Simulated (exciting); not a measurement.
# The Ca K edge of CaS, electron and core hole interacting

Oldhamite (CaS) (space group Fm3̄m, No. 225), with a = 5.686 Å. The absorbing Ca atom has six S at 2.84 Å as nearest neighbours. The Ca K edge comes from the Bethe–Salpeter equation on LDA bands in exciting, an all-electron program, with 23 empty bands on 5 × 5 × 5 k-points and a Lorentzian half width of 0.45 eV. One curve leaves out the interaction between the excited electron and the core hole.

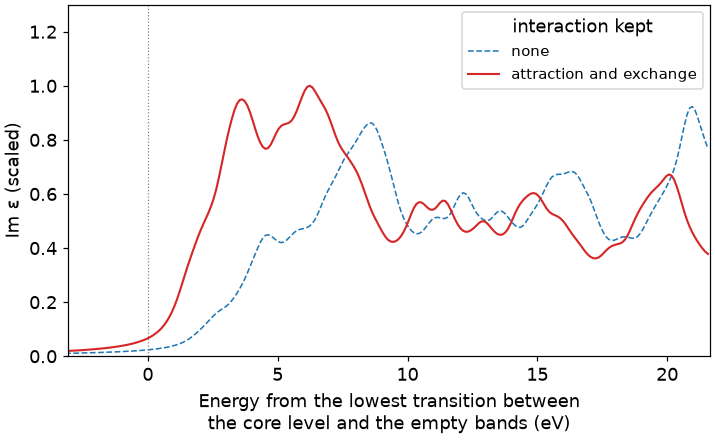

In the range drawn the curve without any interaction is highest at 8.6 and 20.9 eV, the one with the full interaction at 3.6 and 6.2 eV. Of the absorption drawn, the part below 3 eV rises from 3 to 9 %: the attraction between the electron and the hole moves weight down. The first bright line lies 1.2 eV above the plot's zero. On 125 k-points such energies aren't converged. Leaving out the exchange part of the interaction changes the curve by at most 1 % of its height. With 125 k-points the small features at higher energy aren't all real.

Unless a measurement is named, the values are calculated.

Wall times in the study that this comes from, which may hold more runs than are used here (exciting, LDA, LAPW, CaS, 2 atoms), on shared hosts:

| run | k-mesh | empty bands | hardware | runs | wall time |
| --- | --- | --- | --- | --- | --- |
| SCF | 4×4×4 | – | 2 MPI ranks of Arm Neoverse V1 | 2 | 10 to 12 s each |
| core-level BSE | 5×5×5 | 23 | 2 MPI ranks of Arm Neoverse V1 | 1 | 34 min |
| independent-particle core spectrum, from stored matrix elements | 5×5×5 | 23 | 2 threads of Arm Neoverse V1 | 1 | 1.5 s |
| core-level BSE without exchange, from stored matrix elements | 5×5×5 | 23 | 2 threads of Arm Neoverse V1 | 1 | 2.8 min |

Each time is that of one step. Some steps read the files of earlier runs, which need not all be listed here.
